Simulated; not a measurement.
# The hydrogen interstitial H_i (antibonding, by N) in GaN (P6_3mc) at charge 0

Wanted: the geometry of H_i (antibonding, by N) at charge 0 in GaN (P6_3mc), and the states that it brings. We take a cell of 72 host atoms with 1 H put in.

Calculated with an electronic-structure code; plane-wave PAW DFT, r2SCAN; relaxation and single points of a defect supercell.

**1. Starting point**

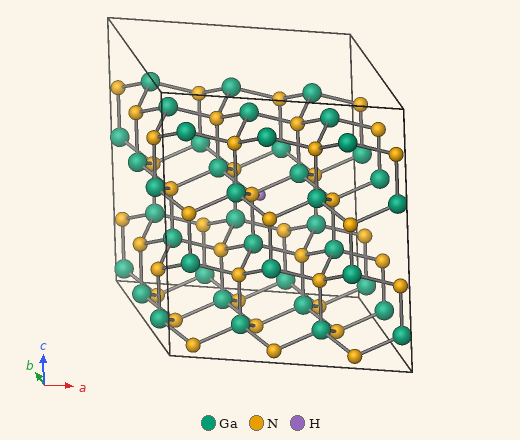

The starting structure, seen slightly off an axis (gallium teal, nitrogen orange, hydrogen purple). Some periodic images of atoms are drawn too.

The cell holds 73 atoms: 36 Ga, 36 N and 1 H. Cell: a = 9.263 Å, b = 9.263 Å, c = 10.057 Å, α = 90.0°, β = 90.0°, γ = 120.0°. It derives from GaN (space group P6_3mc). Nearest the centre at fractional (0.614, 0.562, 0.405): H73 at 0.00 Å, N35 at 1.00 Å, Ga58 at 1.81 Å, Ga34 at 1.81 Å, Ga33 at 1.83 Å, N67 at 2.34 Å, N43 at 2.34 Å, N60 at 2.68 Å.

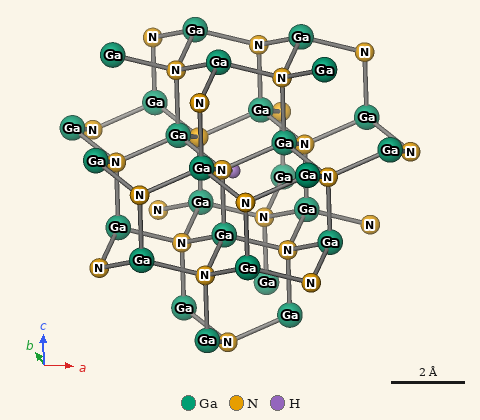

The atoms within 5 Å of the centre.

Structure file:

```xyz
73
Lattice="9.2633 0.0000 0.0000 -4.6317 8.0223 0.0000 0.0000 0.0000 10.0566" Properties=species:S:1:pos:R:3 pbc="T T T"
Ga    1.5439    0.8914    2.5097
Ga    0.0000    1.7827    5.0238
N     1.5439    0.8914    4.4043
N     0.0000    1.7827    1.8901
Ga    1.5439    0.8914    7.5380
Ga    0.0000    1.7827   10.0521
N     1.5439    0.8914    9.4326
N     0.0000    1.7827    6.9184
Ga    0.0000    3.5655    2.5097
Ga   -1.5439    4.4568    5.0238
N     0.0000    3.5655    4.4043
N    -1.5439    4.4568    1.8901
Ga    0.0000    3.5655    7.5380
Ga   -1.5439    4.4568   10.0521
N     0.0000    3.5655    9.4326
N    -1.5439    4.4568    6.9184
Ga   -1.5439    6.2395    2.5097
Ga   -3.0878    7.1309    5.0238
N    -1.5439    6.2395    4.4043
N    -3.0878    7.1309    1.8901
Ga   -1.5439    6.2395    7.5380
Ga   -3.0878    7.1309   10.0521
N    -1.5439    6.2395    9.4326
N    -3.0878    7.1309    6.9184
Ga    4.6317    0.8914    2.5097
Ga    3.0878    1.7827    5.0238
N     4.6317    0.8914    4.4043
N     3.0878    1.7827    1.8901
Ga    4.6317    0.8914    7.5380
Ga    3.0878    1.7827   10.0521
N     4.6317    0.8914    9.4326
N     3.0878    1.7827    6.9184
Ga    3.0878    3.5655    2.5097
Ga    1.5439    4.4568    5.0238
N     3.0878    3.5655    4.4043
N     1.5439    4.4568    1.8901
Ga    3.0878    3.5655    7.5380
Ga    1.5439    4.4568   10.0521
N     3.0878    3.5655    9.4326
N     1.5439    4.4568    6.9184
Ga    1.5439    6.2395    2.5097
Ga    0.0000    7.1309    5.0238
N     1.5439    6.2395    4.4043
N     0.0000    7.1309    1.8901
Ga    1.5439    6.2395    7.5380
Ga    0.0000    7.1309   10.0521
N     1.5439    6.2395    9.4326
N     0.0000    7.1309    6.9184
Ga    7.7194    0.8914    2.5097
Ga    6.1755    1.7827    5.0238
N     7.7194    0.8914    4.4043
N     6.1755    1.7827    1.8901
Ga    7.7194    0.8914    7.5380
Ga    6.1755    1.7827   10.0521
N     7.7194    0.8914    9.4326
N     6.1755    1.7827    6.9184
Ga    6.1755    3.5655    2.5097
Ga    4.6317    4.4568    5.0238
N     6.1755    3.5655    4.4043
N     4.6317    4.4568    1.8901
Ga    6.1755    3.5655    7.5380
Ga    4.6317    4.4568   10.0521
N     6.1755    3.5655    9.4326
N     4.6317    4.4568    6.9184
Ga    4.6317    6.2395    2.5097
Ga    3.0878    7.1309    5.0238
N     4.6317    6.2395    4.4043
N     3.0878    7.1309    1.8901
Ga    4.6317    6.2395    7.5380
Ga    3.0878    7.1309   10.0521
N     4.6317    6.2395    9.4326
N     3.0878    7.1309    6.9184
H     3.0878    4.5076    4.0771
```

Known beforehand: the electronic dielectric constant, (5.83, 5.83, 6.02), and the static one, (10.10, 10.10, 11.19), computed on the host (DFPT, PBEsol, on the r2SCAN cell), and a cell off the functional's own equilibrium shifts the ionic part.

The relaxed host is scaled by −3.0 % along all axes; the dielectric constants are those of the unstrained host.

The cell's shortest repeat is 9.3 Å.

Spin is on, and the cell's moment is fixed at 1 μB.

**2. Geometry, r2SCAN**

Each atom starts 0.05 Å or so off its site in a random direction: a symmetric start keeps its symmetry, and would miss off-centre moves and Jahn–Teller distortions. Forces are taken at one point at (¼, ¼, ¼). The electron count is odd, so at least one spin is unpaired; this run locks the moment at 1 μB.

Contents of q0_M1.relax/input.yaml:

```yaml
crystal:
  lattice:
    - [3.08777437, 0.0, 0.0]
    - [-1.54388718, 2.67409104, 0.0]
    - [0.0, 0.0, 5.02831667]
  atoms:
    - { symbol: Ga, position: [0.66666667, 0.33333333, 0.49910624] }
    - { symbol: Ga, position: [0.33333333, 0.66666667, 0.99910624] }
    - { symbol: "N", position: [0.66666667, 0.33333333, 0.87589376] }
    - { symbol: "N", position: [0.33333333, 0.66666667, 0.37589376] }
  supercell: [3, 3, 2]
  defects:
    - { interstitial: { symbol: H, position: [0.614274, 0.561881, 0.405413] } }
basis:
  ecutwfc: 500
  xc_grid: 2
hamiltonian:
  xc: r2scan
  pseudopotentials: { kind: paw, paw: { folder: soft_1 } }
kpoints:
  mp_grid: { grid: [1, 1, 1], shift: [0.25, 0.25, 0.25] }
magnetization:
  spin_polarized: true
  initial_magnetization: 1
  spin_locking: { lock_magnetization: hard }
scf:
  occupations: { method: fixed }
  max_iter: 100
output:
  forces: true
  charged_corrections: { epsilon: [5.83, 5.83, 6.02], static_epsilon: [10.1, 10.1, 11.19] }
relax:
  f_tol: 0.02
  max_steps: 80
  random_displacement: { amplitude: 0.05, seed: 9254 }
checkpoint:
  write: "../q0_M1.relax.run"
  compress: false
  write_wavefunctions: true
  write_every: 100000
```

Launch:

```
$ dft run input.yaml --threads 8 --pin off --max-ram 15073MiB --backend cpu --events-out ev --progress --plain --runs-dir out
```

Numbers of over 12 decimals in the logs are rounded to 6 here.

The program printed:

```text
[... repeated set-up lines and file paths are left out, and long positions are rounded to six places ...]
Warning: This run holds its total moment fixed (magnetization.spin_locking.lock_magnetization: hard) and mixes its density by anderson or broyden (scf.mixing.algorithm, typed or taken by auto). [...]
Engine: dft, aarch64-unknown-linux-gnu
Pseudopotentials: kind: paw
Pseudopotential: Ga, paw, valence charge 13, recommended cutoff 500 eV (meta_gga), soft_1/Ga.paw
Pseudopotential: N, paw, valence charge 5, recommended cutoff 500 eV (meta_gga), soft_1/N.paw
Pseudopotential: H, paw, valence charge 1, recommended cutoff 500 eV (meta_gga), soft_1/H.paw
Functional definition: r2SCAN
  parameter k0 = 0.174
  parameter k1 = 0.065
  parameter a1 = 4.9479
  exchange = r2scan_x(k0 = k0, k1 = k1, a1 = a1)
  correlation = r2scan_c
Crystal: 73 atoms, lattice volume = 747.338 Å³
Basis set: ecut = 500 eV, 18937 PW (Γ), exchange–correlation on 144×144×150 points (8 copies of the dense FFT grid, shifted against one another)
Bands: 398, of which v1, the nominal top of the filled ones, is band 325 counted from 1 (324 counted from 0)
Symmetry: 1 space group operations
k-points: 1
Non-local potential: Ga, projectors of the file, l = 0: 2, l = 1: 2, l = 2: 3, l = 3: 1
Non-local potential: N, projectors of the file, l = 0: 2, l = 1: 2, l = 2: 1
Non-local potential: H, projectors of the file, l = 0: 2, l = 1: 1
PAW form: soft (Blöchl's): semilocal exchange-correlation on the pseudo side does not see the compensation charge
PAW frozen core: Ga, regenerated for the run's functional (the file was generated under x = pbe(κ = 0.804, μ = 0.219515), c = pbe(β = 0.066725))
PAW frozen core: N, regenerated for the run's functional (the file was generated under x = pbe(κ = 0.804, μ = 0.219515), c = pbe(β = 0.066725))
PAW one-centre angular grid: Ga, 590 points (default); XC on 160 Gauss nodes
PAW one-centre angular grid: N, 302 points (default); XC on 160 Gauss nodes
PAW one-centre angular grid: H, 302 points (default); XC on 160 Gauss nodes
Initial density: superposition of atomic densities (chi_scale 0.1, normalization cell, long waves kept (reshape's long-wave potential 0.06 eV rms))
Starting moments: Σ|m| = 1 μB on 73 of 73 sites
Initial wavefunctions: pseudopotential atomic-orbital guess
Functional: x = r2scan, c = r2scan; τ floored in thin density (d = 2e-4 eV/Å³)
SCF iter   1: F=—  HF=-150376.034225 eV  |F-HF|=—  |Δ(HF+E_count)|=         —  Δρ=6.50e-2 (↑6.35e-2 ↓6.50e-2)  dr2=1.03e2  dr2_τ=3.34e0  dr2_m=2.01e-2  M=1.000 μB ∫|m|=1.032 μB  β_m=1.20  ethr=3.10e-3  ⟨swp⟩=4.0  Hψ=2174  notcnv=0  defer=142
preconditioner: auto → Resta (q_TF=auto, 2.665 Å⁻¹)  ε∞=4.5  [insulator: Δε(μ)=0.799 eV  Ē_g=18.622 eV  n_scr=236 (ndim 8)  ℏωp=34.6 eV  f_vac=0.000  ε∞_Penn≈4.5]
spin=Collinear: Resta preconditioning applied to the charge; magnetization (m = ρ↑ − ρ↓) channel mixes plain (no charge-response kernel on spin).
SCF iter   2: F=—  HF=-150358.687848 eV  |F-HF|=—  |Δ(HF+E_count)|=    1.73e1  Δρ=4.05e-2 (↑4.05e-2 ↓4.00e-2)  dr2=3.68e1  dr2_τ=1.52e-1  dr2_m=9.95e-4  M=1.000 μB ∫|m|=1.094 μB  β_m=1.20  ethr=3.10e-3  ⟨swp⟩=2.0  Hψ=1528  notcnv=0  defer=136  κ⁻¹=1.0e0(r=1)
SCF iter   3: F=—  HF=-150355.396699 eV  |F-HF|=—  |Δ(HF+E_count)|=    3.29e0  Δρ=1.78e-2 (↑1.75e-2 ↓1.78e-2)  dr2=5.18e0  dr2_τ=3.07e-2  dr2_m=1.21e-3  M=1.000 μB ∫|m|=1.136 μB  β_m=1.20  ethr=3.10e-3  ⟨swp⟩=3.0  Hψ=1327  notcnv=0  defer=139  κ⁻¹=7.7e-2(r=2)
SCF iter   4: F=—  HF=-150355.523342 eV  |F-HF|=—  |Δ(HF+E_count)|=   1.27e-1  Δρ=1.06e-2 (↑1.06e-2 ↓1.04e-2)  dr2=1.77e0  dr2_τ=1.75e-2  dr2_m=3.72e-4  M=1.000 μB ∫|m|=1.124 μB  β_m=1.20  ethr=7.98e-4  ⟨swp⟩=2.0  Hψ=982  notcnv=0  defer=142  κ⁻¹=7.6e-3(r=3)
SCF iter   5: F=—  HF=-150355.436238 eV  |F-HF|=—  |Δ(HF+E_count)|=   8.71e-2  Δρ=2.49e-3 (↑2.49e-3 ↓2.06e-3)  dr2=7.62e-2  dr2_τ=6.57e-4  dr2_m=1.28e-3  M=1.000 μB ∫|m|=1.105 μB  β_m=1.20  ethr=2.72e-4  ⟨swp⟩=3.0  Hψ=1098  notcnv=0  defer=142  κ⁻¹=2.1e-4(r=4)
SCF iter   6: F=—  HF=-150355.470253 eV  |F-HF|=—  |Δ(HF+E_count)|=   3.40e-2  Δρ=1.86e-3 (↑1.70e-3 ↓1.86e-3)  dr2=3.97e-2  dr2_τ=2.79e-4  dr2_m=1.11e-4  M=1.000 μB ∫|m|=1.118 μB  β_m=1.20  ethr=1.17e-5  ⟨swp⟩=3.0  Hψ=1314  notcnv=0  defer=143  κ⁻¹=1.6e-4(r=5)
SCF iter   7: F=—  HF=-150355.500547 eV  |F-HF|=—  |Δ(HF+E_count)|=   3.03e-2  Δρ=7.24e-4 (↑7.24e-4 ↓5.78e-4)  dr2=5.99e-3  dr2_τ=5.19e-5  dr2_m=2.60e-4  M=1.000 μB ∫|m|=1.122 μB  β_m=1.20  ethr=6.11e-6  ⟨swp⟩=3.0  Hψ=1423  notcnv=0  defer=143  κ⁻¹=6.3e-5(r=6)
SCF iter   8: F=—  HF=-150355.502432 eV  |F-HF|=—  |Δ(HF+E_count)|=   1.89e-3  Δρ=2.63e-4 (↑2.63e-4 ↓2.33e-4)  dr2=1.40e-3  dr2_τ=8.95e-6  dr2_m=2.55e-5  M=1.000 μB ∫|m|=1.116 μB  β_m=1.20  ethr=9.23e-7  ⟨swp⟩=2.5  Hψ=1450  notcnv=0  defer=143  κ⁻¹=1.3e-5(r=7)
SCF iter   9: F=—  HF=-150355.502378 eV  |F-HF|=—  |Δ(HF+E_count)|=   5.40e-5  Δρ=1.18e-4 (↑1.18e-4 ↓1.18e-4)  dr2=2.65e-4  dr2_τ=3.02e-6  dr2_m=4.24e-6  M=1.000 μB ∫|m|=1.117 μB  β_m=1.20  ethr=2.15e-7  ⟨swp⟩=3.0  Hψ=1312  notcnv=0  defer=143  κ⁻¹=6.4e-6(r=8)
SCF iter  10: F=—  HF=-150355.502546 eV  |F-HF|=—  |Δ(HF+E_count)|=   1.68e-4  Δρ=6.72e-5 (↑6.72e-5 ↓6.20e-5)  dr2=4.87e-5  dr2_τ=5.87e-7  dr2_m=9.12e-7  M=1.000 μB ∫|m|=1.116 μB  β_m=1.20  ethr=4.08e-8  ⟨swp⟩=2.5  Hψ=1308  notcnv=0  defer=143  κ⁻¹=1.2e-6(r=8)
SCF iter  11: F=—  HF=-150355.502678 eV  |F-HF|=—  |Δ(HF+E_count)|=   1.31e-4  Δρ=3.97e-5 (↑3.68e-5 ↓3.97e-5)  dr2=1.65e-5  dr2_τ=1.94e-7  dr2_m=2.47e-7  M=1.000 μB ∫|m|=1.115 μB  β_m=1.20  ethr=1.54e-9  ⟨swp⟩=4.0  Hψ=2633  notcnv=0  κ⁻¹=2.4e-6(r=8)
SCF iter  12: F=-150355.502744 eV  HF=-150355.502735 eV  |F-HF|=8.26e-6  |Δ(HF+E_count)|=   5.76e-5  Δρ=2.05e-5 (↑2.05e-5 ↓1.88e-5)  dr2=5.05e-6  dr2_τ=4.61e-8  dr2_m=3.12e-8  M=1.000 μB ∫|m|=1.115 μB  ethr=1.54e-9  ⟨swp⟩=4.0  Hψ=2464  notcnv=0
SCF 1 converged in 12 iterations: F = -150355.502744 eV  dr2 = 5.05e-6
  greatest PAW one-centre occupation: 0.995 electrons in one spin orbital (limit 2), on the Ga atom at site 33 (counted from 0), in its partial waves of l = 2
relax step   1: F+E_penalty+E_count = -150355.50274356 eV  Δ(F+E_penalty+E_count) = +0.000e0 eV  max|allowed force component| = 4.445e0 eV/Å  Δτ_max = 0.0000 Å  (12 SCF iters, dr2 threshold 1.00e-5 eV, accepted)
[... the SCF cycles and remarks between the steps are left out from here to the last step ...]
relax step   2: F+E_penalty+E_count = -150357.75549407 eV  Δ(F+E_penalty+E_count) = -2.253e0 eV  max|allowed force component| = 1.828e0 eV/Å  Δτ_max = 0.1208 Å  (9 SCF iters, dr2 threshold 1.00e-4 eV, accepted)
[...]
relax step  10: F+E_penalty+E_count = -150359.92210617 eV  Δ(F+E_penalty+E_count) = -2.813e-1 eV  max|allowed force component| = 2.955e-1 eV/Å  Δτ_max = 0.2000 Å  (7 SCF iters, dr2 threshold 1.00e-4 eV, accepted)
relax step  11: F+E_penalty+E_count = -150359.95780633 eV  Δ(F+E_penalty+E_count) = -3.570e-2 eV  max|allowed force component| = 7.931e-2 eV/Å  Δτ_max = 0.1336 Å  (8 SCF iters, dr2 threshold 7.83e-6 eV, accepted)
relax step  12: F+E_penalty+E_count = -150359.95976642 eV  Δ(F+E_penalty+E_count) = -1.960e-3 eV  max|allowed force component| = 5.196e-2 eV/Å  Δτ_max = 0.0378 Å  (8 SCF iters, dr2 threshold 4.53e-7 eV, accepted)
SCF iter   1: F=—  HF=-150359.960023 eV  |F-HF|=—  |Δ(HF+E_count)|=         —  Δρ=1.83e-4 (↑1.83e-4 ↓1.48e-4)  dr2=2.37e-4  dr2_τ=1.15e-4  dr2_m=5.16e-5  M=1.000 μB ∫|m|=1.142 μB  β_m=1.20  ethr=2.21e-7  ⟨swp⟩=4.5  Hψ=1798  notcnv=0  defer=143
SCF iter   2: F=—  HF=-150359.960309 eV  |F-HF|=—  |Δ(HF+E_count)|=   2.85e-4  Δρ=1.03e-4 (↑1.03e-4 ↓1.00e-4)  dr2=1.12e-4  dr2_τ=3.70e-7  dr2_m=8.08e-7  M=1.000 μB ∫|m|=1.142 μB  β_m=1.20  ethr=3.66e-8  ⟨swp⟩=2.0  Hψ=1519  notcnv=0  defer=135  κ⁻¹=1.0e0(r=1)
SCF iter   3: F=—  HF=-150359.960326 eV  |F-HF|=—  |Δ(HF+E_count)|=   1.77e-5  Δρ=6.46e-5 (↑6.43e-5 ↓6.46e-5)  dr2=4.77e-5  dr2_τ=1.57e-7  dr2_m=5.95e-8  M=1.000 μB ∫|m|=1.142 μB  β_m=1.20  ethr=1.72e-8  ⟨swp⟩=2.0  Hψ=1059  notcnv=0  defer=134  κ⁻¹=7.1e-2(r=2)
SCF iter   4: F=—  HF=-150359.960099 eV  |F-HF|=—  |Δ(HF+E_count)|=   2.28e-4  Δρ=1.45e-5 (↑1.10e-5 ↓1.45e-5)  dr2=4.07e-6  dr2_τ=2.59e-8  dr2_m=1.24e-7  M=1.000 μB ∫|m|=1.142 μB  β_m=1.20  ethr=7.34e-9  ⟨swp⟩=2.0  Hψ=1277  notcnv=0  defer=134  κ⁻¹=7.8e-3(r=3)
SCF iter   5: F=—  HF=-150359.960103 eV  |F-HF|=—  |Δ(HF+E_count)|=   4.45e-6  Δρ=8.54e-6 (↑8.23e-6 ↓8.54e-6)  dr2=1.86e-6  dr2_τ=6.44e-9  dr2_m=7.39e-9  M=1.000 μB ∫|m|=1.142 μB  β_m=1.20  ethr=6.27e-10  ⟨swp⟩=2.0  Hψ=1275  notcnv=0  defer=134  κ⁻¹=2.4e-3(r=4)
SCF iter   6: F=—  HF=-150359.960104 eV  |F-HF|=—  |Δ(HF+E_count)|=   7.05e-7  Δρ=4.73e-6 (↑4.73e-6 ↓4.20e-6)  dr2=4.34e-7  dr2_τ=2.54e-9  dr2_m=7.99e-9  M=1.000 μB ∫|m|=1.142 μB  β_m=1.20  ethr=2.86e-10  ⟨swp⟩=2.0  Hψ=1275  notcnv=0  defer=134  κ⁻¹=7.8e-4(r=5)
SCF iter   7: F=-150359.960104 eV  HF=-150359.960104 eV  |F-HF|=2.01e-8  |Δ(HF+E_count)|=   2.17e-8  Δρ=1.53e-6 (↑1.53e-6 ↓1.53e-6)  dr2=5.54e-8  dr2_τ=4.57e-10  dr2_m=3.88e-10  M=1.000 μB ∫|m|=1.142 μB  ethr=1.54e-11  ⟨swp⟩=2.0  Hψ=2222  notcnv=0
SCF 13 converged in 7 iterations: F = -150359.960104 eV  dr2 = 5.54e-8
relax step  13: F+E_penalty+E_count = -150359.96010394 eV  Δ(F+E_penalty+E_count) = -3.375e-4 eV  max|allowed force component| = 2.809e-3 eV/Å  Δτ_max = 0.0062 Å  (7 SCF iters, accepted)
NSCF: frozen V_eff on 1 k-points
the band table was solved once a step of the walk had ended and its energy, with any forces and stress, was formed, with the checks that follow a solve (2993 applications of the Hamiltonian). They found nothing against the state; [...]
iter 1 solved again at ethr=8.56e-12 eV; its pass at ethr=3.10e-3 eV (dr2=5.56e-8 eV) is discarded
SCF iter   1: F=—  HF=-150359.960104 eV  |F-HF|=—  |Δ(HF+E_count)|=         —  Δρ=1.53e-6 (↑1.53e-6 ↓1.53e-6)  dr2=5.54e-8  dr2_τ=4.57e-10  dr2_m=3.88e-10  M=1.000 μB ∫|m|=1.142 μB  β_m=1.20  ethr=8.56e-12  ⟨swp⟩=1.0  Hψ=2210  notcnv=0
SCF iter   2: F=-150359.960104 eV  HF=-150359.960104 eV  |F-HF|=1.55e-8  |Δ(HF+E_count)|=   1.65e-8  Δρ=1.02e-6 (↑1.00e-6 ↓1.02e-6)  dr2=2.62e-8  dr2_τ=1.57e-10  dr2_m=1.43e-11  M=1.000 μB ∫|m|=1.142 μB  ethr=8.53e-12  ⟨swp⟩=2.0  Hψ=1453  notcnv=0
SCF 14 converged in 2 iterations: F = -150359.960104 eV  dr2 = 2.62e-8
NSCF: frozen V_eff on 1 k-points
the band table was solved once a step of the walk had ended and its energy, with any forces and stress, was formed, with the checks that follow a solve (2259 applications of the Hamiltonian). They found nothing against the state; [...]
SCF converged after 2 iterations
Stability not checked: this state was not tested for a lower state beside it, because the mixer in use, unlike msr1, does not test its closes by its own steps (another_mixer; see scf.mixing.algorithm and scf.lower_state_search)
Magnetization: 1.0000 μB (325.0000 up, 324.0000 down)
Absolute magnetization: 1.1466 μB (∫|ρ↑−ρ↓|, with the PAW one-centre terms)
Spin contamination: 0.0047 ħ² per cell (⟨S²⟩ above its minimum at these occupations)
Per-site moments (μB) at R_I (Å): [(-8.620334795180755e-5, 0.778317), (-6.757226561195947e-5, 0.778051), (0.00650703, 0.777291), [... 70 left out ...]
Free energy (F): -150359.960104 eV
Harris-Foulkes:  -150359.960104 eV  (|F-HF|=1.55e-8)
Internal energy: -150359.960104 eV  (E = F + TS)
E sigma→0 (E₀):  -150359.960104 eV
Fermi energy:    11.208481 (↑ 11.208481, ↓ 10.604546) eV
--- Per-component energies (eV) ---
  E_band       = 305.008824
  E_kinetic    = 8821.735692
  E_local      = -48284.173773  (includes V_loc(G=0)·N_el)
  E_nonlocal   = -1897.672266
  E_hartree    = 31401.094527
  E_xc         = -4234.775825
  E_vxc        = -5129.602435  (∫ρ·V_xc dr)
  E_paw        = -77102.033869  (= ΣΔE_a)
  E_vpaw       = -16285.454052  (= ΣTr[D̂ρ^β])
  E_aug_tail   = 0.001213  (compensation charges beyond the density's cutoff)
  E_vtau       = 277.985537  (kinetic-family band-sum trace: ∫τ·v_τ [+ j·A + Jᵃ·Aᵃ] dr)
  E_ewald      = -59039.561119
  E_core_change = -24.574685  (= ΣΔE_core)
  E_smearing   = -0.000000  (= −TS)
  E_closure    = -0.000000  (closes the sum)
  Σ components = -150359.960104   (vs F -150359.960104, Δ=0.00e0)
--- Forces (eV/Å), atoms counted from 1 ---
  atom   1  Ga     0.00026614     0.00019682    -0.00004451
  atom   2  Ga    -0.00061543     0.00057631    -0.00115427
  [... 30 atoms left out ...]
  atom  33  Ga    -0.00030549     0.00044317     0.00118678
  atom  34  Ga     0.00034203     0.00048928    -0.00178957
  atom  35  N     -0.00027144     0.00045427     0.00176914
  atom  36  N     -0.00035318    -0.00050731     0.00048108
  [... 6 atoms left out ...]
  atom  43  N     -0.00076774     0.00007068     0.00171746
  [... 14 atoms left out ...]
  atom  58  Ga    -0.00031619     0.00034216    -0.00162202
  [... 1 atom left out ...]
  atom  60  N      0.00097682    -0.00109846     0.00034541
  [... 5 atoms left out ...]
  atom  66  Ga     0.00003941    -0.00028314    -0.00149426
  atom  67  N      0.00067661    -0.00016216     0.00197277
  [... 5 atoms left out ...]
  atom  73  H     -0.00022081    -0.00040325     0.00079588
  max |Σ_I F_I| component: 1.17e-2 eV/Å
--- Band table (eV) ---
  k-point 0 ↑: bands = ["-6.4591", "-6.2010", "-6.1823", "-6.1051", [... 390 left out ...] "20.7305", "20.7929", "21.0103", "21.1170"]
  k-point 0 ↓: bands = ["-6.4393", "-6.1747", "-6.1718", "-6.0889", [... 390 left out ...] "20.7468", "20.8082", "21.0246", "21.1328"]
--- Relaxed structure (13 steps of the walk, 12 accepted, 0 SCFs on fresh bases) ---
  F+E_penalty+E_count = -150359.96010394 eV   max|allowed force component| = 2.809e-3 eV/Å
  atoms:
    - { symbol: Ga, position: [0.221816, 0.109707, 0.250258] }
    - { symbol: Ga, position: [0.110269, 0.221257, 0.500164] }
    [... 30 atoms left out ...]
    - { symbol: Ga, position: [0.555601, 0.444087, 0.249870] }
    - { symbol: Ga, position: [0.443042, 0.554359, 0.500858] }
    - { symbol: N, position: [0.553332, 0.440819, 0.440425] }
    - { symbol: N, position: [0.441126, 0.552674, 0.186285] }
    [... 6 atoms left out ...]
    - { symbol: N, position: [0.553397, 0.778072, 0.440282] }
    [... 14 atoms left out ...]
    - { symbol: Ga, position: [0.777196, 0.554366, 0.500919] }
    [... 1 atom left out ...]
    - { symbol: N, position: [0.778713, 0.552820, 0.186394] }
    [... 5 atoms left out ...]
    - { symbol: Ga, position: [0.777139, 0.888482, 0.500865] }
    - { symbol: N, position: [0.890705, 0.778224, 0.440451] }
    [... 5 atoms left out ...]
    - { symbol: H, position: [0.666223, 0.665300, 0.333434] }
```

Run time: 8 min. Hardware: 8 threads of Arm Neoverse V1, shared host; peak memory 4.7 GiB; 61 min of CPU time.

(Part 1 of 2 ends here.)

[Logs are printed without paths, hosts, clocks, repeated set-up lines and the standing remarks that a program may print on its own settings, such as how far it seeks lower states.]

[Hosts, paths, dates, database ids (printed as entryN), source tags and the programs' standing remarks are cut or masked in the printed files.]

[A defect's name tells the site on which it was built; relaxed atoms can leave that site.]

[For some hosts the program warned that the k-mesh of the response run may be too coarse for force constants and the static dielectric constant; such warnings are not shown here.]
